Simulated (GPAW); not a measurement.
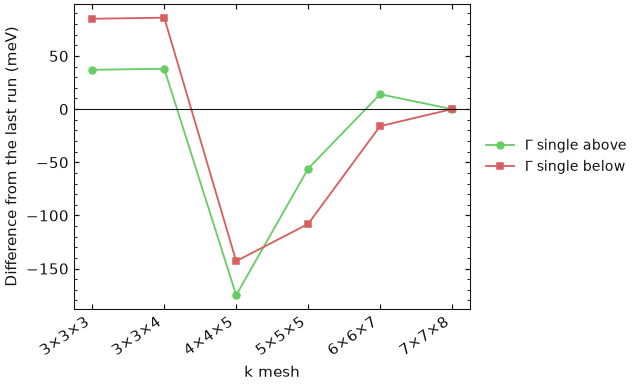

Levels of CuI$_{2}$, space group P4/mmm (No. 123), 3 atoms in the cell (a = 5.200 Å, c = 4.544 Å (tetragonal axes)), a metal, as the k mesh is raised at fixed smearing. Each is counted from the Fermi level of its run and named by k point, degeneracy (spin aside) and its side in the last run. Method: LDA, the program's PAW data sets (release 1.2.1) made for this functional, no spin polarisation, no spin-orbit coupling, 600 eV cutoff, Fermi-Dirac smearing of 0.05 eV (GPAW 26.7.0).

> How do these levels converge with the mesh?

They move together: their mean lies up to 159 meV from that of the last run, and each level follows the mean within 26 meV. So it is mostly the Fermi level that moves: it is fixed by counting states on the mesh. The last step, from 6×6×7 to 7×7×8, still moves them by up to 16 meV.

```
k mesh  Γ single above (eV)  Γ single below (eV)
 3×3×3                0.795               −0.183
 3×3×4                0.796               −0.182
 4×4×5                0.583               −0.411
 5×5×5                0.702               −0.376
 6×6×7                0.772               −0.284
 7×7×8                0.758               −0.268
```

An odd number of electrons without spin polarisation forces a metal. Semilocal functionals often make such compounds metallic where correlation or magnetic order opens a gap, which also shifts bond lengths. Spin-orbit coupling is left out, which matters for I. The cell comes from a database of computed structures, and whether it is the stable form of this composition wasn't checked.

Time and hardware: 6 timed runs behind this needed 13 to 91 s of wall time each (median 35 s), on one thread of Arm Neoverse V1. The hosts were shared with other jobs, which can slow a run.
